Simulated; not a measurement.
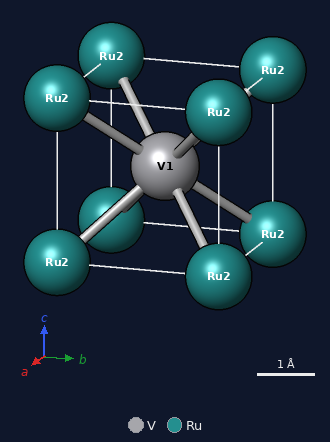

**Figure 1.** The structure as given in the input (ball-and-stick view of the cell of the calculation, seen slightly off an axis; atoms are numbered from 1 in the order of the input). Near neighbours in the crystal (not all of them lie inside the picture): V has 8 Ru at 2.60 Å; Ru has 8 V at 2.60 Å.

Geometry relaxation of VRu

VRu (2 atoms in the cell), computed with DFT PBE, scalar-relativistic, plane waves, PAW, no spin polarisation.

The structure was made by swapping elements on the sites of another compound; it need not be a known phase. It belongs to a series of runs on one base structure; here: Ta -> V on all its sites, cell and atoms relaxed. Figures and captions count atoms from 1; the log counts them from 0 in places.

**Input file**
```yaml
crystal:
  lattice:
    - [3.0052068148, 0.0, 0.0]
    - [0.0, 3.0052068148, 0.0]
    - [0.0, 0.0, 3.0008334235]
  atoms:
    - { symbol: V, position: [0.5, 0.5, 0.5] }
    - { symbol: Ru, position: [0.0, 0.0, 0.0] }
basis:
  ecutwfc: 420
kpoints:
  mp_grid: { grid: [14, 14, 14] }
hamiltonian:
  xc: pbe
scf:
  occupations: { method: gaussian, width: 0.1 }
output:
  forces: true
  stress: true
  eigenvalues: true
relax:
  adjacent_minimum: "off"
  f_tol: 0.01
  max_steps: 60
  cell: { stress_tol: 0.1 }
```

Launch command:
```bash
dft run input.yaml --threads 1 --pin off --max-ram 2560MiB --backend cpu --events-out ev --progress --plain --runs-dir out
```

**What the program printed**
```
Engine: dft, aarch64-unknown-linux-gnu
Pseudopotentials: kind: paw
Pseudopotential: V, paw, valence charge 13, recommended cutoff 420 eV (normal), V.paw
Pseudopotential: Ru, paw, valence charge 16, recommended cutoff 420 eV (normal), Ru.paw
Functional definition: PBE
  parameter kappa = 0.804
  parameter beta = 0.06672455060314922
  exchange = pbe_x(kappa = kappa, mu = beta*pi^2/3)
  correlation = pbe_c(beta = beta)
Crystal: 2 atoms, lattice volume = 27.101 Å³
Basis set: ecut = 420 eV, 515 PW (Γ), exchange–correlation on 48×48×48 points (8 copies of the dense FFT grid, shifted against one another)
Bands: 19, of which v1, the nominal top of the filled ones, is band 15 counted from 1 (14 counted from 0)
Symmetry: 16 space group operations
Space group: P4/mmm (ITA 123), of the structure as read, at distance tolerance 3.0e-5 Å
k-points: 288 of 2744
Non-local potential: V, projectors of the file, l = 0: 3, l = 1: 2, l = 2: 3, l = 3: 1
Non-local potential: Ru, projectors of the file, l = 0: 3, l = 1: 2, l = 2: 2, l = 3: 1
PAW form: soft (Blöchl's): semilocal exchange-correlation on the pseudo side does not see the compensation charge
PAW one-centre angular grid: V, 590 points (default); XC on 64 Gauss nodes
PAW one-centre angular grid: Ru, 590 points (default); XC on 64 Gauss nodes
Initial density: superposition of atomic densities (neutral atoms: chi_scale 0, normalization atom), corrected by the library's trained network
Initial wavefunctions: pseudopotential atomic-orbital guess
Functional: x = pbe(κ = 0.804, μ = 0.2195149727645171), c = pbe(β = 0.06672455060314922)
SCF iter   1: F=—  HF=-8791.555158 eV  |F-HF|=—  |Δ(HF+E_count)|=         —  Δρ=6.57e-3  dr2=4.61e-3  ethr=1.77e-3  ⟨swp⟩=5.0  Hψ=21809  notcnv=0
preconditioner: auto → none  [metal: Δε(μ)=0.008 eV  Ē_g=4.500 eV  σ=0.100 eV  W_gap=0.04  n_scr=6 (ndim 8)  ℏωp=25.7 eV  f_vac=0.000  D(μ)=3.50/eV (n_scr^D=56)  sad-step TF]
SCF iter   2: F=—  HF=-8791.555325 eV  |F-HF|=—  |Δ(HF+E_count)|=   1.67e-4  Δρ=3.81e-3  dr2=2.21e-3  ethr=1.59e-5  ⟨swp⟩=2.1  Hψ=8820  notcnv=0
SCF iter   3: F=—  HF=-8791.555258 eV  |F-HF|=—  |Δ(HF+E_count)|=   6.68e-5  Δρ=5.13e-4  dr2=1.01e-4  ethr=7.63e-6  ⟨swp⟩=1.0  Hψ=5466  notcnv=0
SCF iter   4: F=—  HF=-8791.555255 eV  |F-HF|=—  |Δ(HF+E_count)|=   3.36e-6  Δρ=2.89e-4  dr2=1.85e-5  ethr=3.50e-7  ⟨swp⟩=2.1  Hψ=9000  notcnv=0
SCF iter   5: F=—  HF=-8791.555258 eV  |F-HF|=—  |Δ(HF+E_count)|=   3.05e-6  Δρ=3.84e-5  dr2=2.44e-7  ethr=6.38e-8  ⟨swp⟩=2.5  Hψ=8840  notcnv=0
SCF iter   6: F=-8791.555258 eV  HF=-8791.555258 eV  |F-HF|=5.93e-10  |Δ(HF+E_count)|=   2.09e-8  Δρ=6.18e-6  dr2=1.97e-9  ethr=3.45e-10  ⟨swp⟩=4.2  Hψ=18422  notcnv=0
SCF 1 converged in 6 iterations: F = -8791.555258 eV  dr2 = 1.97e-9
  greatest PAW one-centre occupation: 1.000 electrons in one spin orbital (limit 2), on the V atom at site 0 (counted from 0), in its partial waves of l = 0
relax step   1: F+E_penalty+E_count = -8791.55525794 eV  Δ(F+E_penalty+E_count) = +0.000e0 eV  max|allowed force component| = 4.733e-30 eV/Å  Δτ_max = 0.0000 Å  P = +0.224 GPa  Ω = 27.101 Å³  (6 SCF iters, dr2 threshold 1.00e-7 eV, accepted)
Crystal: 2 atoms, lattice volume = 27.139 Å³
Initial density: handed on by an earlier stage of this run
Initial wavefunctions: those handed on with the density
iter 1 solved again at ethr=4.20e-7 eV; its pass at ethr=3.10e-3 eV (dr2=1.22e-4 eV) is discarded
SCF iter   1: F=—  HF=-8791.555263 eV  |F-HF|=—  |Δ(HF+E_count)|=         —  Δρ=5.60e-4  dr2=1.22e-4  ethr=4.20e-7  ⟨swp⟩=2.0  Hψ=27692  notcnv=0
preconditioner: auto → none  [metal: Δε(μ)=0.014 eV  Ē_g=4.494 eV  σ=0.100 eV  W_gap=0.08  n_scr=6 (ndim 8)  ℏωp=25.7 eV  f_vac=0.000  D(μ)=3.50/eV (n_scr^D=56)]
SCF iter   2: F=—  HF=-8791.555263 eV  |F-HF|=—  |Δ(HF+E_count)|=   5.68e-7  Δρ=2.50e-4  dr2=2.21e-5  ethr=4.20e-7  ⟨swp⟩=1.0  Hψ=5474  notcnv=0
SCF iter   3: F=—  HF=-8791.555262 eV  |F-HF|=—  |Δ(HF+E_count)|=   1.63e-6  Δρ=8.49e-5  dr2=2.74e-6  ethr=7.62e-8  ⟨swp⟩=1.8  Hψ=6147  notcnv=0
iter 4 did not close the SCF: its close was put off for the readings that it lacked (scf_convergence_deferred on its scf_iter line)
SCF iter   4: F=-8791.555261 eV  HF=-8791.555261 eV  |F-HF|=8.43e-9  |Δ(HF+E_count)|=   4.00e-7  Δρ=1.18e-5  dr2=2.01e-8  ethr=9.45e-9  ⟨swp⟩=2.6  Hψ=9152  notcnv=0
iter 5 did not close the SCF: its close was put off for the readings that it lacked (scf_convergence_deferred on its scf_iter line)
SCF iter   5: F=-8791.555261 eV  HF=-8791.555261 eV  |F-HF|=4.51e-10  |Δ(HF+E_count)|=   4.77e-9  Δρ=3.08e-6  dr2=9.44e-10  ethr=6.92e-11  ⟨swp⟩=2.2  Hψ=8696  notcnv=0
SCF iter   6: F=-8791.555261 eV  HF=-8791.555261 eV  |F-HF|=3.64e-12  |Δ(HF+E_count)|=  3.64e-11  Δρ=2.34e-7  dr2=5.07e-12  ethr=3.26e-12  ⟨swp⟩=1.1  Hψ=14844  notcnv=0
SCF 2 converged in 6 iterations: F = -8791.555261 eV  dr2 = 5.07e-12
relax step   2: F+E_penalty+E_count = -8791.55526127 eV  Δ(F+E_penalty+E_count) = -3.334e-6 eV  max|allowed force component| = 2.958e-30 eV/Å  Δτ_max = 0.0000 Å  P = -0.126 GPa  Ω = 27.139 Å³  energy of the carried Pulay correction = -2.138e-5 eV  (6 SCF iters, dr2 threshold 2.00e-7 eV, accepted)
Crystal: 2 atoms, lattice volume = 27.126 Å³
iter 1 solved again at ethr=5.16e-8 eV; its pass at ethr=3.10e-3 eV (dr2=1.50e-5 eV) is discarded
SCF iter   1: F=—  HF=-8791.555267 eV  |F-HF|=—  |Δ(HF+E_count)|=         —  Δρ=1.84e-4  dr2=1.48e-5  ethr=5.16e-8  ⟨swp⟩=2.0  Hψ=22882  notcnv=0
preconditioner: auto → none  [metal: Δε(μ)=0.000 eV  Ē_g=4.495 eV  σ=0.100 eV  W_gap=0.00  n_scr=6 (ndim 8)  ℏωp=25.7 eV  f_vac=0.000  D(μ)=3.50/eV (n_scr^D=56)]
SCF iter   2: F=—  HF=-8791.555275 eV  |F-HF|=—  |Δ(HF+E_count)|=   7.90e-6  Δρ=8.34e-5  dr2=2.82e-6  ethr=5.11e-8  ⟨swp⟩=1.0  Hψ=5472  notcnv=0
SCF iter   3: F=—  HF=-8791.555274 eV  |F-HF|=—  |Δ(HF+E_count)|=   2.11e-7  Δρ=1.93e-5  dr2=1.64e-7  ethr=9.73e-9  ⟨swp⟩=1.2  Hψ=5546  notcnv=0
iter 4 did not close the SCF: its close was put off for the readings that it lacked (scf_convergence_deferred on its scf_iter line)
SCF iter   4: F=-8791.555274 eV  HF=-8791.555274 eV  |F-HF|=2.18e-11  |Δ(HF+E_count)|=   1.57e-8  Δρ=3.00e-6  dr2=7.86e-10  ethr=5.64e-10  ⟨swp⟩=2.0  Hψ=6667  notcnv=0
iter 5 did not close the SCF: its close was put off for the readings that it lacked (scf_convergence_deferred on its scf_iter line)
SCF iter   5: F=-8791.555274 eV  HF=-8791.555274 eV  |F-HF|=1.82e-11  |Δ(HF+E_count)|=  1.13e-10  Δρ=3.95e-7  dr2=2.23e-11  ethr=2.71e-12  ⟨swp⟩=2.0  Hψ=9576  notcnv=0
SCF iter   6: F=-8791.555274 eV  HF=-8791.555274 eV  |F-HF|=5.46e-12  |Δ(HF+E_count)|=  5.46e-12  Δρ=1.38e-7  dr2=4.38e-12  ethr=1.00e-12  ⟨swp⟩=1.0  Hψ=12096  notcnv=0
SCF 3 converged in 6 iterations: F = -8791.555274 eV  dr2 = 4.38e-12
relax step   3: F+E_penalty+E_count = -8791.55527440 eV  Δ(F+E_penalty+E_count) = -1.313e-5 eV  max|allowed force component| = 1.026e-29 eV/Å  Δτ_max = 0.0000 Å  P = -0.003 GPa  Ω = 27.126 Å³  energy of the carried Pulay correction = -1.389e-5 eV  (6 SCF iters, dr2 threshold 4.47e-8 eV, accepted)
Initial wavefunctions: pseudopotential atomic-orbital guess (no wavefunctions were taken with the density)
iter 1 solved again at ethr=3.90e-9 eV; its pass at ethr=3.10e-3 eV (dr2=1.13e-6 eV) is discarded
SCF iter   1: F=—  HF=-8791.555280 eV  |F-HF|=—  |Δ(HF+E_count)|=         —  Δρ=3.35e-6  dr2=4.82e-10  ethr=3.90e-9  ⟨swp⟩=3.0  Hψ=38926  notcnv=0
SCF iter   2: F=—  HF=-8791.555288 eV  |F-HF|=—  |Δ(HF+E_count)|=   8.88e-6  Δρ=1.61e-6  dr2=9.21e-11  ethr=1.66e-12  ⟨swp⟩=2.8  Hψ=11205  notcnv=0
iter 3 did not close the SCF: its close was put off for the readings that it lacked (scf_convergence_deferred on its scf_iter line)
SCF iter   3: F=-8791.555288 eV  HF=-8791.555288 eV  |F-HF|=3.64e-12  |Δ(HF+E_count)|=  1.78e-10  Δρ=2.18e-7  dr2=2.07e-12  ethr=1.00e-12  ⟨swp⟩=1.4  Hψ=6014  notcnv=0
iter 4 did not close the SCF: its close was put off for the readings that it lacked (scf_convergence_deferred on its scf_iter line)
SCF iter   4: F=-8791.555288 eV  HF=-8791.555288 eV  |F-HF|=0.00e0  |Δ(HF+E_count)|=  3.64e-12  Δρ=4.17e-8  dr2=2.66e-13  ethr=1.00e-12  ⟨swp⟩=1.0  Hψ=5472  notcnv=0
iter 5 did not close the SCF: its close was put off for the readings that it lacked (scf_convergence_deferred on its scf_iter line)
SCF iter   5: F=-8791.555288 eV  HF=-8791.555288 eV  |F-HF|=1.82e-12  |Δ(HF+E_count)|=  1.82e-12  Δρ=1.59e-8  dr2=5.19e-14  ethr=1.00e-12  ⟨swp⟩=1.0  Hψ=5472  notcnv=0
iter 6 did not close the SCF: its close was put off for the readings that it lacked (scf_convergence_deferred on its scf_iter line)
SCF iter   6: F=-8791.555288 eV  HF=-8791.555288 eV  |F-HF|=0.00e0  |Δ(HF+E_count)|=  1.82e-12  Δρ=2.62e-9  dr2=2.01e-15  ethr=1.00e-12  ⟨swp⟩=1.0  Hψ=5472  notcnv=0
SCF iter   7: F=-8791.555288 eV  HF=-8791.555288 eV  |F-HF|=1.82e-12  |Δ(HF+E_count)|=  3.64e-12  Δρ=5.75e-10  dr2=1.17e-16  ethr=1.00e-12  ⟨swp⟩=1.5  Hψ=12239  notcnv=0
SCF 4 converged in 7 iterations: F = -8791.555288 eV  dr2 = 1.17e-16
relax step   4: F+E_penalty+E_count = -8791.55528845 eV  Δ(F+E_penalty+E_count) = -1.406e-5 eV  max|allowed force component| = 3.747e-30 eV/Å  Δτ_max = 0.0000 Å  P = -0.004 GPa  Ω = 27.126 Å³  stress off target by 5.22e-3 GPa  SCF on the basis re-selected at this cell (its energy is not comparable with the rows above)  (7 SCF iters)
```

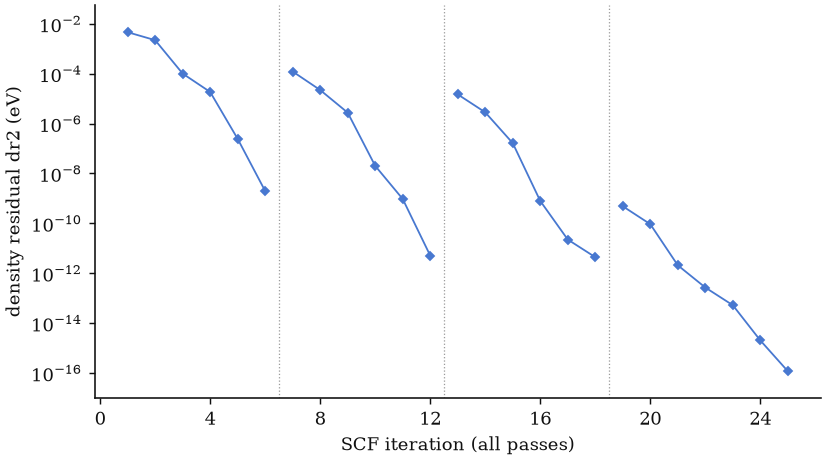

**Figure 2.** Convergence of the self-consistent field: density residual dr2 against the SCF iteration. The dotted lines part the SCF passes of the relaxation: geometry steps, rejected trials and re-solves on a re-selected basis. The passes take 6, 6, 6 and 7 iterations.

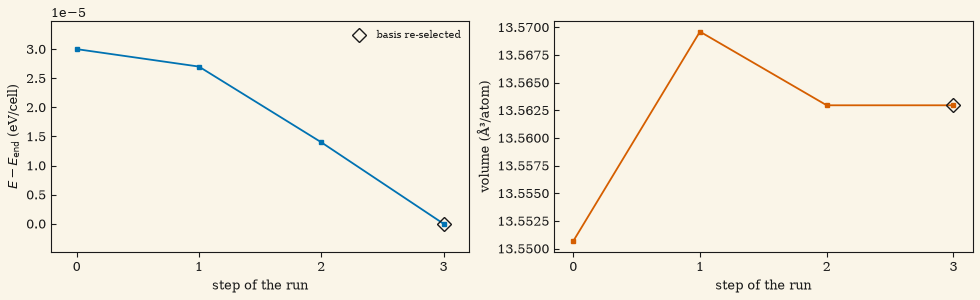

**Figure 3.** Progress of the relaxation, step by step (the first geometry is step 0 here and step 1 in the log). Over 2 geometry steps the energy falls by next to nothing (0.0 meV per cell of the calculation). All forces vanish by symmetry, so only the cell relaxes. Pressure: 0.22 GPa at the start and 0.00 GPa at the end. The atoms keep their places relative to the cell (all moves are under 0.005 Å). A last SCF at the same geometry on a re-selected plane-wave basis shifts the energy by next to nothing (0.0 meV per cell of the calculation).

```
basis re-selected at this cell: Δ(F+E_penalty+E_count) = -1.406e-5 eV, ΔP = -0.000 GPa vs the last step (what re-selecting the basis moved, of the pressure what is left beyond the Pulay correction that the steps carried, after the strain that the cell walked since its last selection, with what the two solves' SCF thresholds leave and, on support functions, any second-order correction that the steps lacked; it is no measure of the basis error at this ecutwfc). This SCF's stress stands 5.22e-3 GPa from its target on what of the cell is left free (relax.cell.stress_tol is 1.00e-1 GPa) and its largest allowed force component is 3.75e-30 eV/Å (relax.f_tol is 1.00e-2 eV/Å): within both
SCF converged after 7 iterations
Free energy (F): -8791.555288 eV
Harris-Foulkes:  -8791.555288 eV  (|F-HF|=1.82e-12)
Internal energy: -8791.537798 eV  (E = F + TS)
E sigma→0 (E₀):  -8791.546543 eV
Entropy (-TS):   -0.017491 eV (-8.745 meV/atom)
Fermi energy:    20.673094 eV
--- Per-component energies (eV) ---
  E_band       = -210.878723
  E_kinetic    = 850.184640
  E_local      = -2175.863771  (includes V_loc(G=0)·N_el)
  E_nonlocal   = 296.135610
  E_hartree    = 820.834718
  E_xc         = -321.376499
  E_vxc        = -405.090141  (∫ρ·V_xc dr)
  E_paw        = -4572.571857  (= ΣΔE_a)
  E_vpaw       = -417.914582  (= ΣTr[D̂ρ^β])
  E_aug_tail   = 0.000086  (compensation charges beyond the density's cutoff)
  E_ewald      = -3688.880724
  E_smearing   = -0.017491  (= −TS)
  E_closure    = -0.000000  (closes the sum)
  Σ components = -8791.555288   (vs F -8791.555288, Δ=0.00e0)
--- Forces (eV/Å), atoms counted from 1 ---
  atom   1  V      0.00000000     0.00000000     0.00000000
  atom   2  Ru    -0.00000000    -0.00000000     0.00000000
  max |Σ_I F_I| component: 5.13e-30 eV/Å
--- Stress (GPa, compression-positive) ---
       -0.005218       0.000000       0.000000
        0.000000      -0.005218       0.000000
        0.000000       0.000000      -0.000174
  P = ⅓ Tr σ = -0.0035 GPa (-0.035 kbar)
--- Band table (eV; the first three rows and the last of 288) ---
  k-point 0: bands = ["-52.5947", "-44.1871", "-22.5266", "-22.5266", "-22.5265", "-17.9210", "-17.9210", "-17.9209", "12.6857", "15.0227", "15.0228", "18.5615", "18.5618", "18.5618", "21.2917", "21.2921", "22.8417", "22.8417", "22.8418"]
  k-point 1: bands = ["-52.5939", "-44.1866", "-22.5347", "-22.5249", "-22.5249", "-17.9306", "-17.9219", "-17.9219", "12.7947", "15.0754", "15.1029", "18.5472", "18.5472", "18.6000", "21.1995", "21.3257", "22.6638", "22.6638", "22.7852"]
  k-point 2: bands = ["-52.5916", "-44.1853", "-22.5575", "-22.5200", "-22.5200", "-17.9575", "-17.9244", "-17.9244", "13.1121", "15.2312", "15.3322", "18.5088", "18.5088", "18.7137", "20.9326", "21.4233", "22.2166", "22.2166", "22.6214"]
  k-point 287: bands = ["-52.5498", "-44.1461", "-22.6578", "-22.6578", "-22.6578", "-18.0839", "-18.0839", "-18.0839", "16.4466", "16.4466", "16.4467", "18.5058", "18.5058", "18.5060", "20.9282", "20.9285", "22.2294", "22.2295", "30.0527"]
--- Relaxed structure (3 steps of the walk, 3 accepted, 1 SCFs on fresh bases) ---
  F+E_penalty+E_count = -8791.55528845 eV   max|allowed force component| = 3.747e-30 eV/Å   (the final SCF, on the basis selected at the relaxed cell)
  cell:  # Å, volume = 27.1259 Å³
    - [3.0046959854756947, 6.021453443789809e-36, 0.0]
    - [6.021453443789809e-36, 3.0046959854756947, 0.0]
    - [0.0, 0.0, 3.0045747449176985]
  atoms:
    - { symbol: V, position: [0.5, 0.5, 0.5] }
    - { symbol: Ru, position: [-6.258441023270569e-38, 3.9115256395441056e-39, 0.0] }
```

**Trajectory as extended XYZ (Å, eV, eV/Å), 4 frames, from step=1 to step=4**
```
2
Lattice="3.0052 0.0000 0.0000 0.0000 3.0052 0.0000 0.0000 0.0000 3.0008" Properties=species:S:1:pos:R:3:forces:R:3 step=1 energy=-8791.55526 pressure_GPa=0.22
V     1.5026    1.5026    1.5004    0.0000   0.0000   0.0000
Ru    0.0000    0.0000    0.0000    0.0000   0.0000   0.0000
2
Lattice="3.0054 0.0000 0.0000 0.0000 3.0054 0.0000 0.0000 0.0000 3.0047" Properties=species:S:1:pos:R:3:forces:R:3 step=2 energy=-8791.55526 pressure_GPa=-0.13
V     1.5027    1.5027    1.5024    0.0000   0.0000   0.0000
Ru    0.0000    0.0000    0.0000    0.0000   0.0000   0.0000
2
Lattice="3.0047 0.0000 0.0000 0.0000 3.0047 0.0000 0.0000 0.0000 3.0046" Properties=species:S:1:pos:R:3:forces:R:3 step=3 energy=-8791.55527 pressure_GPa=-0.00
V     1.5023    1.5023    1.5023    0.0000   0.0000   0.0000
Ru    0.0000    0.0000    0.0000    0.0000   0.0000   0.0000
2
Lattice="3.0047 0.0000 0.0000 0.0000 3.0047 0.0000 0.0000 0.0000 3.0046" Properties=species:S:1:pos:R:3:forces:R:3 step=4 energy=-8791.55529 pressure_GPa=-0.00
V     1.5023    1.5023    1.5023    0.0000   0.0000   0.0000
Ru    0.0000    0.0000    0.0000    0.0000   0.0000   0.0000
```

**Summary**

```tsv
quantity	value
outcome	converged
space group (tolerance 0.01 Å)	Pm-3m (221)
electrons treated	29
free energy	−8791.5553 eV
Fermi energy	20.673 eV
gap on the k-point mesh	none (metallic)
pressure	0.00 GPa
final volume	27.13 Å³
largest force (length of the vector) at the end	under 0.001 eV/Å
final cell	a = 3.005 Å, b = 3.005 Å, c = 3.005 Å, α = 90.00°, β = 90.00°, γ = 90.00°
hardware	1 thread of Arm Neoverse V2, 24 GiB of memory available, shared host
wall time	29 s
peak memory	0.42 GiB
```

**Notes**

The run has no spin polarisation, so a magnetic state may lie lower.
